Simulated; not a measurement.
# AlSiH (triplet): wave-function methods side by side at distance Al2–H3 = 1.301 Å, 6-31G, part 2 of 2

Gaussian basis; 6-31G, core rule «outside noble gas», up to 10 orbitals frozen. The steps go on from the part before.

## (12) CASSCF and MRCISD+Q, 4 electrons in 4 orbitals

in.yaml

```yaml
crystal:
  periodic: [false, false, false]
  atoms:
    - {symbol: Si, position_ang: [0.000000, 0.000000, 1.989311]}
    - {symbol: Al, position_ang: [0.000000, 0.000000, -0.344156]}
    - {symbol: H, position_ang: [0.000000, 0.000000, -1.645156]}
basis:
  gaussian: {orbitals: 6-31G}
magnetization: {spin_polarized: false, initial_magnetization: 2}
correlation: {method: fic_mrcisd_q, electrons: outside_noble_gas, active_space: {window: {electrons: 4, orbitals: 4}}}
```

Run with:

```bash
dft run in.yaml --threads 1 --pin off --events-out ev --progress --plain --max-ram 2393MiB
```

Output (excerpt; [...] marks lines left out):

```text
Functional definition: HF
  name "HF"
  cite "Fock, Z. Phys. 61, 126 (1930) doi:10.1007/BF01340294"
  parent pbe
[...]
310 factors; integrals over basis functions are off by at most 1.5e-4 eV
[...]
mean field -14456.07634903 eV, -531.2510071463 hartree, gradient 1.4e-6 eV, S^2 2.000000; 4 other end points of the search recorded, 0 dependent functions left out
reference -14456.07634903 eV, -531.2510071463 hartree; 15, 13 occupied and 13, 15 virtual orbitals, 310 factors
state -14456.44501646 eV, -531.2645554247 hartree
contracted CI cycle   1: correlation 0.00000000 eV, 0.0000000000 hartree, residual 6.96e0 eV
contracted CI cycle   2: correlation -1.65619262 eV, -0.0608639563 hartree, residual 1.57e0 eV
contracted CI cycle   3: correlation -1.76126901 eV, -0.0647254423 hartree, residual 7.89e-1 eV
[...]
contracted CI cycle   3: correlation -1.96825541 eV, -0.0723320522 hartree, residual 5.87e-1 eV
contracted CI cycle   4: correlation -1.98185535 eV, -0.0728318407 hartree, residual 1.81e-1 eV
contracted CI cycle   5: correlation -1.98320845 eV, -0.0728815663 hartree, residual 6.74e-2 eV
contracted CI cycle   6: correlation -1.98337781 eV, -0.0728877903 hartree, residual 2.23e-2 eV
contracted CI cycle   7: correlation -1.98339749 eV, -0.0728885135 hartree, residual 8.23e-3 eV
contracted CI cycle   8: correlation -1.98340001 eV, -0.0728886060 hartree, residual 3.28e-3 eV
contracted CI cycle   9: correlation -1.98340036 eV, -0.0728886187 hartree, residual 1.24e-3 eV
contracted CI cycle  10: correlation -1.98340041 eV, -0.0728886205 hartree, residual 4.77e-4 eV
state -14456.22344598 eV, -531.2564128594 hartree; corrected -14458.37754999 eV, -531.3355747220 hartree
state -14456.44501646 eV, -531.2645554247 hartree; corrected -14458.38379035 eV, -531.3358040508 hartree
[...]
Total energy: -14458.38379035 eV, -531.3358040508 hartree
```

It took 1.9 s on 1 thread of Arm Neoverse V1, shared host.

From the report: 10 determinants; active occupations 1.98, 1.00, 1.00, 0.02.

## (13) CASSCF and NEVPT2, 4 electrons in 4 orbitals

Changes to in.yaml since step 12:

```diff
@@ -9,2 +9,2 @@
 magnetization: {spin_polarized: false, initial_magnetization: 2}
-correlation: {method: fic_mrcisd_q, electrons: outside_noble_gas, active_space: {window: {electrons: 4, orbitals: 4}}}
+correlation: {method: sc_nevpt2, electrons: outside_noble_gas, active_space: {window: {electrons: 4, orbitals: 4}}}
```

The command is unchanged.

Output (excerpt; [...] marks lines left out):

```text
Functional definition: HF
  name "HF"
  cite "Fock, Z. Phys. 61, 126 (1930) doi:10.1007/BF01340294"
  parent pbe
[...]
310 factors; integrals over basis functions are off by at most 1.5e-4 eV
[...]
mean field -14456.07634903 eV, -531.2510071463 hartree, gradient 1.4e-6 eV, S^2 2.000000; 4 other end points of the search recorded, 0 dependent functions left out
reference -14456.07634903 eV, -531.2510071463 hartree; 15, 13 occupied and 13, 15 virtual orbitals, 310 factors
state -14456.44501646 eV, -531.2645554247 hartree
state -14456.44501646 eV, -531.2645554247 hartree; corrected -14457.67867913 eV, -531.3098916914 hartree
state -14456.31504762 eV, -531.2597791579 hartree
state -14456.31504762 eV, -531.2597791579 hartree; corrected -14457.74812662 eV, -531.3124438398 hartree
state -14456.31504762 eV, -531.2597791579 hartree; corrected -14457.74812662 eV, -531.3124438398 hartree
state -14456.22344598 eV, -531.2564128594 hartree
state -14456.22344598 eV, -531.2564128594 hartree; corrected -14457.73423018 eV, -531.3119331548 hartree
state -14456.31504762 eV, -531.2597791579 hartree; corrected -14457.74812662 eV, -531.3124438398 hartree
WARN: the results are in doubt because another end's mean lies 0.130 eV lower, and its corrected mean 0.069 eV higher
Total energy: -14457.74812662 eV, -531.3124438398 hartree
In doubt: another end's mean lies 0.130 eV lower, and its corrected mean 0.069 eV higher
```

Wall time 0.84 s (1 thread of Arm Neoverse V1, shared host).

From the report: 10 determinants; active occupations 1.97, 1.00, 1.00, 0.03. Mind the lines of doubt at the end of the log.

## (14) CASSCF and MRCISD+Q, 8 electrons in 9 orbitals

Changes to in.yaml since step 13:

```diff
@@ -9,2 +9,2 @@
 magnetization: {spin_polarized: false, initial_magnetization: 2}
-correlation: {method: sc_nevpt2, electrons: outside_noble_gas, active_space: {window: {electrons: 4, orbitals: 4}}}
+correlation: {method: fic_mrcisd_q, electrons: outside_noble_gas, active_space: {window: {electrons: 8, orbitals: 9}, shells: [{species: Al, l: s, shell: 3}, {species: Al, l: p, shell: 3}, {species: H, l: s, shell: 1}, {species: Si, l: s, shell: 3}, {species: Si, l: p, shell: 3}]}}
```

The command is unchanged.

Output (excerpt; [...] marks lines left out):

```text
Functional definition: HF
  name "HF"
  cite "Fock, Z. Phys. 61, 126 (1930) doi:10.1007/BF01340294"
  parent pbe
[...]
540 factors; integrals over basis functions are off by at most 2.4e-7 eV
[...]
mean field -14456.07650053 eV, -531.2510127137 hartree, gradient 1.6e-6 eV, S^2 2.000000; 4 other end points of the search recorded, 0 dependent functions left out
reference -14456.07650053 eV, -531.2510127137 hartree; 15, 13 occupied and 13, 15 virtual orbitals, 540 factors
state -14457.70484419 eV, -531.3108532398 hartree
contracted CI cycle   1: correlation 0.00000000 eV, 0.0000000000 hartree, residual 4.59e0 eV
contracted CI cycle   2: correlation -0.62923142 eV, -0.0231238282 hartree, residual 1.05e0 eV
contracted CI cycle   3: correlation -0.66063561 eV, -0.0242779110 hartree, residual 2.47e-1 eV
contracted CI cycle   4: correlation -0.66233617 eV, -0.0243404053 hartree, residual 7.29e-2 eV
contracted CI cycle   5: correlation -0.66244780 eV, -0.0243445076 hartree, residual 2.00e-2 eV
contracted CI cycle   6: correlation -0.66245722 eV, -0.0243448540 hartree, residual 5.53e-3 eV
contracted CI cycle   7: correlation -0.66245796 eV, -0.0243448811 hartree, residual 1.53e-3 eV
contracted CI cycle   8: correlation -0.66245801 eV, -0.0243448830 hartree, residual 4.38e-4 eV
state -14457.70484419 eV, -531.3108532398 hartree; corrected -14458.38313327 eV, -531.3357799037 hartree
Total energy: -14458.38313327 eV, -531.3357799037 hartree
Checks for a lower state left out: starts, orbital_swaps
```

It took 4.8 s on 1 thread of Arm Neoverse V1, shared host; peak memory 0.32 GiB.

From the report: 3,880 determinants; active occupations 1.98, 1.97, 1.94, 0.98, 0.98, 0.05, 0.04, 0.04, 0.01.

## (15) CASSCF and NEVPT2, 8 electrons in 9 orbitals

in.yaml

```yaml
crystal:
  periodic: [false, false, false]
  atoms:
    - {symbol: Si, position_ang: [0.000000, 0.000000, 1.989311]}
    - {symbol: Al, position_ang: [0.000000, 0.000000, -0.344156]}
    - {symbol: H, position_ang: [0.000000, 0.000000, -1.645156]}
basis:
  gaussian: {orbitals: 6-31G}
magnetization: {spin_polarized: false, initial_magnetization: 2}
correlation: {method: sc_nevpt2, electrons: outside_noble_gas, active_space: {window: {electrons: 8, orbitals: 9}, shells: [{species: Al, l: s, shell: 3}, {species: Al, l: p, shell: 3}, {species: H, l: s, shell: 1}, {species: Si, l: s, shell: 3}, {species: Si, l: p, shell: 3}]}}
```

Same command.

Output:

```text
Functional definition: HF
  name "HF"
  cite "Fock, Z. Phys. 61, 126 (1930) doi:10.1007/BF01340294"
  parent pbe
  exchange = exact_x
  correlation = 0
540 factors; integrals over basis functions are off by at most 2.4e-7 eV
mean field evaluation 1: about -14455.7401 eV, gradient 7.0e0 eV
mean field evaluation 2: about -14455.7443 eV, gradient 7.0e0 eV
mean field evaluation 4: about -14456.0686 eV, gradient 1.1e0 eV
mean field evaluation 8: about -14456.0765 eV, gradient 3.7e-4 eV
mean field evaluation 16: about -14455.8494 eV, gradient 1.7e0 eV
mean field -14456.07650053 eV, -531.2510127137 hartree, gradient 1.6e-6 eV, S^2 2.000000; 4 other end points of the search recorded, 0 dependent functions left out
reference -14456.07650053 eV, -531.2510127137 hartree; 15, 13 occupied and 13, 15 virtual orbitals, 540 factors
state -14457.70484419 eV, -531.3108532398 hartree
state -14457.70484419 eV, -531.3108532398 hartree; corrected -14458.16953517 eV, -531.3279303182 hartree
Total energy: -14458.16953517 eV, -531.3279303182 hartree
Checks for a lower state left out: starts, orbital_swaps
```

Run time: 3.4 s. Hardware: 1 thread of Arm Neoverse V1, shared host.

From the report: 3,880 determinants; active occupations 1.98, 1.97, 1.94, 0.98, 0.98, 0.05, 0.04, 0.04, 0.01.

## (16) Full CI

in.yaml

```yaml
crystal:
  periodic: [false, false, false]
  atoms:
    - {symbol: Si, position_ang: [0.000000, 0.000000, 1.989311]}
    - {symbol: Al, position_ang: [0.000000, 0.000000, -0.344156]}
    - {symbol: H, position_ang: [0.000000, 0.000000, -1.645156]}
basis:
  gaussian: {orbitals: 6-31G}
magnetization: {spin_polarized: false, initial_magnetization: 2}
correlation: {method: fci, electrons: outside_noble_gas}
```

Launched as before.

Output:

```text
Functional definition: HF
  name "HF"
  cite "Fock, Z. Phys. 61, 126 (1930) doi:10.1007/BF01340294"
  parent pbe
  exchange = exact_x
  correlation = 0
540 factors; integrals over basis functions are off by at most 2.4e-7 eV
mean field evaluation 1: about -14455.7401 eV, gradient 7.0e0 eV
mean field evaluation 2: about -14455.7443 eV, gradient 7.0e0 eV
mean field evaluation 4: about -14456.0686 eV, gradient 1.1e0 eV
mean field evaluation 8: about -14456.0765 eV, gradient 3.7e-4 eV
mean field evaluation 16: about -14455.8494 eV, gradient 1.7e0 eV
mean field -14456.07650053 eV, -531.2510127137 hartree, gradient 1.6e-6 eV, S^2 2.000000; 4 other end points of the search recorded, 0 dependent functions left out
mean field evaluation 32: about -14456.1218 eV, gradient 4.3e-3 eV
10 core orbitals not correlated: weight in the atoms' cores, before any rotation towards them, 1.000 or more for the frozen orbitals, at most 0.000 for the correlated occupied ones
reference -14456.07650053 eV, -531.2510127137 hartree; 5, 3 occupied and 13, 15 virtual orbitals, 540 factors
state -14458.38659043 eV, -531.3359069521 hartree
Total energy: -14458.38659043 eV, -531.3359069521 hartree
```

Wall time 18 s (1 thread of Arm Neoverse V1, shared host); peak memory 0.27 GiB.

From the report: 2,340,352 determinants, symmetry A2.

## (17) How many determinants matter

Natural occupations of the FCI state about the gap (report; correlated orbitals 1 to 10): 1.969, 1.963, 1.923, 0.976, 0.976, 0.058, 0.043, 0.043, 0.014, 0.009. The count of effectively unpaired electrons, Σ n²(2 − n)², is 2.06; a single determinant of this spin has 2.

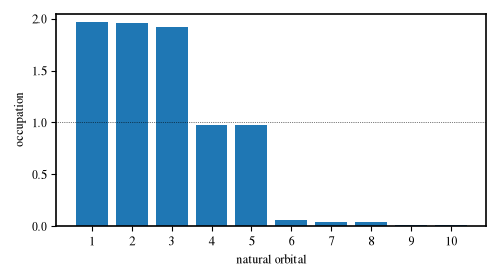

Natural occupations of the FCI state.

## (18) All levels against the top one

The yardstick is full CI for this spin, exact in this basis with these frozen cores. Rows without a time come out of other runs: HF, MP2 and CCSD of CCSD(T), CCSDT of CCSDT(Q), CASSCF and MRCISD of the multireference runs. The times of RCCSD(T), UCCSD(T) include forces.

Differences are taken before rounding.

```csv
method,energy from the lowest RHF (meV),from FCI (meV),time
RHF,0.0,+2310.2,
UHF,-45.3,+2265.0,
RMP2,-1648.7,+661.6,
UMP2,-1652.2,+658.0,
CISD,-2117.3,+193.0,0.72 s
RCCSD,-2210.5,+99.7,
UCCSD,-2211.2,+99.0,
RCCSD(T),-2277.4,+32.8,1.1 s
UCCSD(T),-2277.6,+32.7,1.4 s
BCCD(T),-2273.1,+37.1,0.94 s
RCCSDT,-2303.7,+6.5,
UCCSDT,-2303.7,+6.5,
CISDTQ,-2305.1,+5.1,4.3 s
RCCSDT(Q),-2308.8,+1.5,3 s
UCCSDT(Q),-2309.4,+0.9,3.3 s
RCCSDTQ,-2309.8,+0.4,20 s
UCCSDTQ,-2309.9,+0.3,22 s
CASSCF pair,-368.7,+1941.6,
MRCISD pair,-2154.8,+155.5,
MRCISD+Q pair,-2307.4,+2.8,1.9 s
CASSCF valence,-1628.5,+681.7,
NEVPT2 valence,-2093.2,+217.1,3.4 s
MRCISD valence,-2291.0,+19.3,
MRCISD+Q valence,-2306.8,+3.5,4.8 s
FCI,-2310.2,0,18 s
```

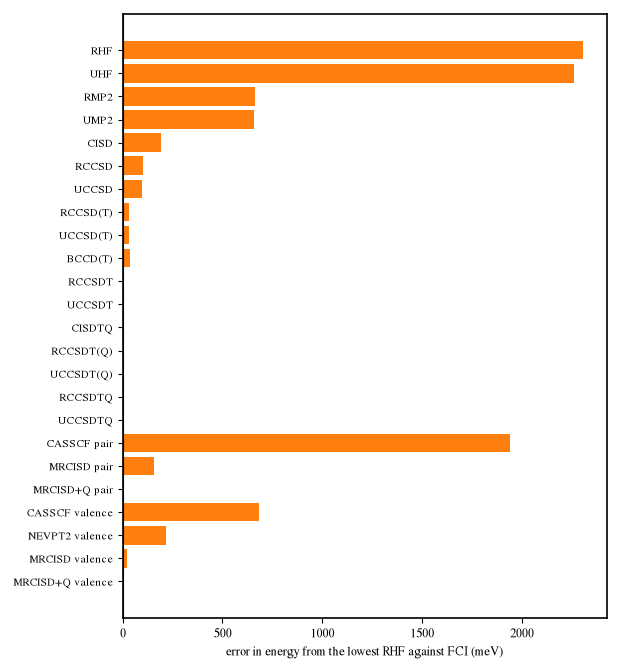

Deviations from FCI, method by method.

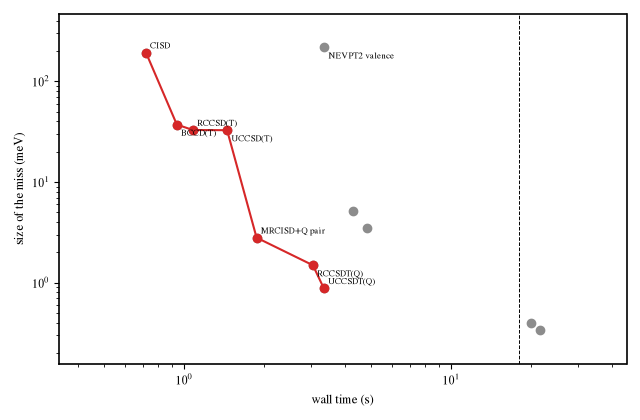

Miss against cost. Red marks the levels that no quicker level drawn beats (of those quicker than the yardstick), and the dashed line is the time of FCI. Only those levels and the largest misses are named. Times are from a shared host.

Not comparable, so not listed: CASSCF and NEVPT2, 4 electrons in 4 orbitals (they don't share determinant, frozen orbitals or solution with the rows shown, or repeat one).

## (19) Results

What follows sums up all 2 parts.

| quantity | value |
| --- | --- |
| FCI below the RHF energy | -2.3102 eV |
| RMP2 from FCI | +661.6 meV |
| UMP2 from FCI | +658.0 meV |
| RCCSD from FCI | +99.7 meV |
| RCCSD(T) from FCI | +32.8 meV |
| UCCSD(T) from FCI | +32.7 meV |
| RCCSDT(Q) from FCI | +1.5 meV |
| UCCSDT(Q) from FCI | +0.9 meV |
| MRCISD+Q pair from FCI | +2.8 meV |
| NEVPT2 valence from FCI | +217.1 meV |
| MRCISD+Q valence from FCI | +3.5 meV |
| levels within 1 kcal/mol (43 meV) | RCCSD(T), UCCSD(T), BCCD(T), RCCSDT, UCCSDT, CISDTQ, RCCSDT(Q), UCCSDT(Q), RCCSDTQ, UCCSDTQ, MRCISD+Q pair, MRCISD valence, MRCISD+Q valence |
| T1 diagnostic | 0.033 |
| effectively unpaired electrons | 2.06 |

What this shows: RCCSD(T) misses by +32.8 meV, 1.4 % of the correlation energy. One determinant dominates. Of the multireference levels listed MRCISD+Q pair comes nearest in total energy (+2.8 meV), which doesn't show that its space is the better one. These misses are within one basis, not against nature; the frozen cores of restricted and unrestricted runs differ, which can shift their rows.

For cost: UCCSDT(Q) gets within 0.9 meV in 3.3 s, where FCI took 18 s; the quickest level in the cost chart, CISD, takes 0.72 s and misses by 193.0 meV.
